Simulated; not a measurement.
# CH₄Cl₂SiTe: inputs that go wrong

3 inputs were typed for CH₄Cl₂SiTe. Each is run as it stands; the log then has to tell whether the result can be used.

Program: an electronic-structure code, Gaussian basis. Level of theory: the settings change from run to run. These are calculated values, not measurements.

## 1. The molecule

An earlier PBE0-D4 in a triple-zeta def2 set relaxation fixed the geometry. Te takes a core potential in def2 sets; no spin-orbit term is included.

SMILES `[SiH3]C(Cl)(Cl)[TeH]`, 9 atoms, charge 0, spin multiplicity 1.

Atoms are counted from 1 here; the program's logs count them from 0.

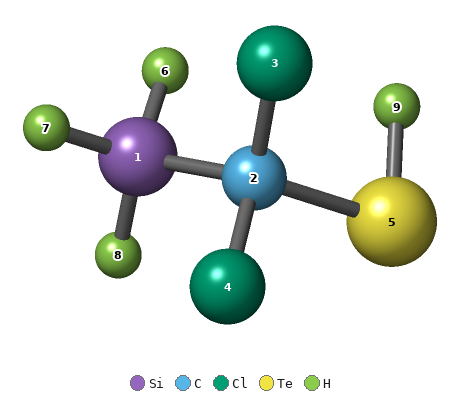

The geometry (silicon purple, carbon blue, chlorine teal, tellurium yellow, hydrogen green); atoms are numbered from 1 in the order of the file.

Coordinates:

```
Si   -0.00801   -1.14970    0.29531
C     0.25928    0.48536   -0.63074
Cl    1.91896    1.04565   -0.34672
Cl   -0.01533    0.20810   -2.36967
Te   -1.21656    1.96233   -0.04558
H     0.13449   -0.86767    1.74440
H     1.02355   -2.11676   -0.15503
H    -1.36953   -1.64144   -0.01812
H    -0.63846    2.02782    1.50904
```

## 2. Try 1

Input file in.yaml:

```yaml
crystal:
  periodic: [false, false, false]
  atoms:
    - {symbol: Si, position_ang: [-0.008010, -1.149699, 0.295309]}
    - {symbol: C, position_ang: [0.259285, 0.485361, -0.630735]}
    - {symbol: Cl, position_ang: [1.918962, 1.045652, -0.346723]}
    - {symbol: Cl, position_ang: [-0.015328, 0.208098, -2.369669]}
    - {symbol: Te, position_ang: [-1.216557, 1.962332, -0.045576]}
    - {symbol: H, position_ang: [0.134488, -0.867667, 1.744400]}
    - {symbol: H, position_ang: [1.023546, -2.116759, -0.155026]}
    - {symbol: H, position_ang: [-1.369528, -1.641438, -0.018123]}
    - {symbol: H, position_ang: [-0.638457, 2.027822, 1.509043]}
basis:
  gaussian: {orbitals: def2-SVPD, final_grid: {core_spheres: 20, valence_spheres: 16, degree: 47}}
total_charge: -1
magnetization: {spin_polarized: true, initial_magnetization: 1}
hamiltonian: {xc: {name: HF}, dispersion: rvv10}
scf: {lower_state_search: full}
output: {forces: true}
```

The run is started by

```console
dft run in.yaml --threads 4 --pin off --events-out ev --progress --plain --max-ram 10444MiB
```

Standard output:

```text
Error: inconsistent input (hamiltonian.dispersion, hamiltonian.xc): `dispersion: rvv10` has no transferable b for PBE exchange — Sabatini et al. (2013) fitted b=6.3 to rPW86, and the PBE refits of Peng & Perdew (2017) are task-dependent (b=6.6 S22 / b=10.0 layered). Use `xc: {exchange: rpw86, correlation: pbe}` for the original rVV10 or `xc: r2scan` for the r²SCAN+rVV10 pairing
```

Run time: 0.05 s. Hardware: 4 threads of Intel Xeon Platinum 8375C at 2.90GHz, shared host.

Diagnosis: The program refused the input. The dispersion term doesn't go with the functional. It also asks for charge -1 and multiplicity 2, another species or state than the molecule above. To mend it, leave the dispersion key out, or pick one that has parameters for this functional, and set charge and spin to those of the species named.

## 3. Try 2

Input file in.yaml:

```yaml
crystal:
  periodic: [false, false, false]
  atoms:
    - {symbol: Si, position_ang: [0.116425, -1.125899, 0.269368]}
    - {symbol: C, position_ang: [0.374395, 0.540323, -0.698819]}
    - {symbol: Cl, position_ang: [2.107064, 1.058557, -0.375240]}
    - {symbol: Cl, position_ang: [0.059198, 0.089402, -2.289088]}
    - {symbol: Te, position_ang: [-1.256803, 1.957778, -0.078851]}
    - {symbol: H, position_ang: [0.158884, -0.891984, 1.762901]}
    - {symbol: H, position_ang: [1.086109, -2.176058, -0.280631]}
    - {symbol: H, position_ang: [-1.413062, -1.649570, 0.030648]}
    - {symbol: H, position_ang: [-0.643778, 2.087145, 1.562165]}
basis:
  gaussian: {orbitals: def2-TZVPP, final_grid: {core_spheres: 1, valence_spheres: 1, degree: 3}}
hamiltonian: {xc: {name: wB97M-V}}
scf: {lower_state_search: full}
output: {forces: true}
```

Same command.

Standard output (excerpt; [...] marks lines left out):

```text
Functional definition: wB97M-V
  name "wB97M-V"
  cite "Mardirossian & Head-Gordon, J. Chem. Phys. 144, 214110 (2016) doi:10.1063/1.4952647"
  cite "Becke, J. Chem. Phys. 107, 8554 (1997) doi:10.1063/1.475007"
  cite "Vydrov & Van Voorhis, J. Chem. Phys. 133, 244103 (2010) doi:10.1063/1.3521275"
  # Of w^i u^j: cxij and so on, Table III.
[...]
  gx(w, u) = 1 - cx + cx01*u + cx10*w
  gss(w, u) = css00 + css04*u^4 + css10*w + css20*w^2 + css43*w^4*u^3
  gos(w, u) = cos00 + cos10*w + (cos20 + cos21*u)*w^2 + (cos60 + cos61*u)*w^6
[...]
      + integral(e_c_pw_mod_opposite_spin*gos(b97_w_opposite, b97_u_opposite)) + vv10(b, c)
1738 factors; their error is unknown
334 factors; integrals over basis functions are off by at most 1.8e-5 eV
[...]
a density is far from that of the atoms, so the factors are made again for it
1895 factors; integrals over basis functions are off by at most 7.9e-4 eV
[...]
Total energy: -41440.71753489 eV, -1522.9182798801 hartree
Atom 0 at     0.116425    -1.125899     0.269368 Å, force    10.623952    -1.334619   -13.962594 eV/Å
Atom 1 at     0.374395     0.540323    -0.698819 Å, force   -90.043470    22.431835    74.741029 eV/Å
Atom 2 at     2.107064     1.058557    -0.375240 Å, force    -7.411340     8.672724   -11.684006 eV/Å
Atom 3 at     0.059198     0.089402    -2.289088 Å, force     0.178343    13.647357     5.351724 eV/Å
Atom 4 at    -1.256803     1.957778    -0.078851 Å, force    80.656787   -44.766752   -52.730760 eV/Å
Atom 5 at     0.158884    -0.891984     1.762901 Å, force     1.786489    -1.909216    -3.907443 eV/Å
Atom 6 at     1.086109    -2.176058    -0.280631 Å, force    -1.281285     3.809035     0.761614 eV/Å
Atom 7 at    -1.413062    -1.649570     0.030648 Å, force     3.922713     0.409617    -0.343874 eV/Å
Atom 8 at    -0.643778     2.087145     1.562165 Å, force     1.567811    -0.959981     1.774311 eV/Å
Dipole moment:    -0.690229     0.608964     0.240411 e Å
```

Run time: 55 s. Hardware: 4 threads of Intel Xeon Platinum 8375C at 2.90GHz, shared host; peak memory 1.2 GiB.

**Diagnosis.** It ended without an error, which proves nothing about the input. The integration grid is far too coarse. Its coordinates are also moved off the relaxed structure. Its energy carries the error of the grid. To mend it, drop final_grid and take the default grid.

## 4. Try 3

Input file in.yaml:

```yaml
crystal:
  periodic: [false, false, false]
  atoms:
    - {symbol: Si, position_ang: [-0.008010, -1.149699, 0.295309]}
    - {symbol: C, position_ang: [0.259285, 0.485361, -0.630735]}
    - {symbol: Cl, position_ang: [1.918962, 1.045652, -0.346723]}
    - {symbol: Cl, position_ang: [-0.015328, 0.208098, -2.369669]}
    - {symbol: Te, position_ang: [-1.216557, 1.962332, -0.045576]}
    - {symbol: H, position_ang: [0.134488, -0.867667, 1.744400]}
    - {symbol: H, position_ang: [1.023546, -2.116759, -0.155026]}
    - {symbol: H, position_ang: [-0.638457, 2.077822, 1.509043]}
    - {symbol: H, position_ang: [-0.638457, 2.027822, 1.509043]}
basis:
  gaussian: {orbitals: x2c-TZVPPall}
hamiltonian: {xc: {name: PBE}, dispersion: d3bjatm}
scf: {lower_state_search: off}
output: {forces: true}
```

Same command.

Standard output (excerpt; [...] marks lines left out):

```text
Functional definition: PBE
  name "PBE"
  cite "Perdew, Burke & Ernzerhof, Phys. Rev. Lett. 77, 3865 (1996) doi:10.1103/PhysRevLett.77.3865"
  parent pbe
[...]
1810 factors; their error is unknown
[...]
mean field -218715.82610319 eV, -8037.6583583805 hartree, gradient 4.0e-6 eV, S^2 0.000000; 0 other end points of the search recorded, 0 dependent functions left out
[...]
reference -218715.82614121 eV, -8037.6583597777 hartree; 55, 55 occupied and 218, 218 virtual orbitals, 1810 factors
Total energy: -218716.18694873 eV, -8037.6716192095 hartree
Relativity: scalar
Atom 0 at    -0.008010    -1.149699     0.295309 Å, force    -1.048497    -0.678121    -0.361804 eV/Å
Atom 1 at     0.259285     0.485361    -0.630735 Å, force    -0.225295    -0.134721     0.664537 eV/Å
Atom 2 at     1.918962     1.045652    -0.346723 Å, force     0.938629     0.409924    -0.014882 eV/Å
Atom 3 at    -0.015328     0.208098    -2.369669 Å, force    -0.031781     0.151286    -0.411560 eV/Å
Atom 4 at    -1.216557     1.962332    -0.045576 Å, force    -3.534666    -0.265633    -7.512861 eV/Å
Atom 5 at     0.134488    -0.867667     1.744400 Å, force     0.056644     0.208615     0.358559 eV/Å
Atom 6 at     1.023546    -2.116759    -0.155026 Å, force     0.532579    -0.090723     0.038456 eV/Å
Atom 7 at    -0.638457     2.077822     1.509043 Å, force     1.659116  5735.468643     3.884925 eV/Å
Atom 8 at    -0.638457     2.027822     1.509043 Å, force     1.653272 -5735.069271     3.354631 eV/Å
Dipole moment:    -0.149239     0.433139     0.371506 e Å
Checks for a lower state left out: stability, starts, cluster_reference, orbital_swaps, neighbouring_geometries, increment
```

Run time: 6 s. Hardware: 4 threads of Intel Xeon Platinum 8375C at 2.90GHz, shared host; peak memory 0.52 GiB.

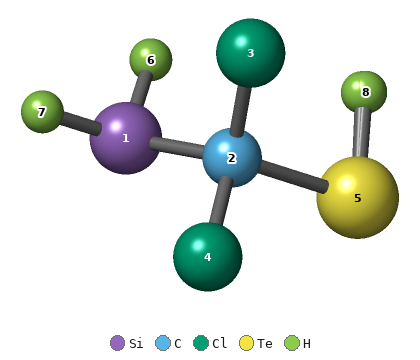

The geometry of this input.

Diagnosis: It ended without an error, which proves nothing about the input. One atom was put on top of another. The shortest distance is 0.05 Å (H8–H9), against 1.48 Å in the relaxed molecule. Its energy is no property of the relaxed molecule. Cure: restore the atom's position.

## 5. Summary

| try | level | ended | cause | time |
| --- | --- | --- | --- | --- |
| 1 | HF/def2-SVPD | refused | the dispersion term doesn't go with the functional | 0.05 s |
| 2 | wB97M-V/def2-TZVPP | converged | the integration grid is far too coarse | 55 s |
| 3 | PBE/x2c-TZVPPall | converged | one atom was put on top of another | 6 s |

In words: 1 refused, 2 converged. A refusal costs next to no computing time. The dangerous case is the input that converges on a wrong geometry, charge, spin, basis or grid: often only a look at the input shows it.
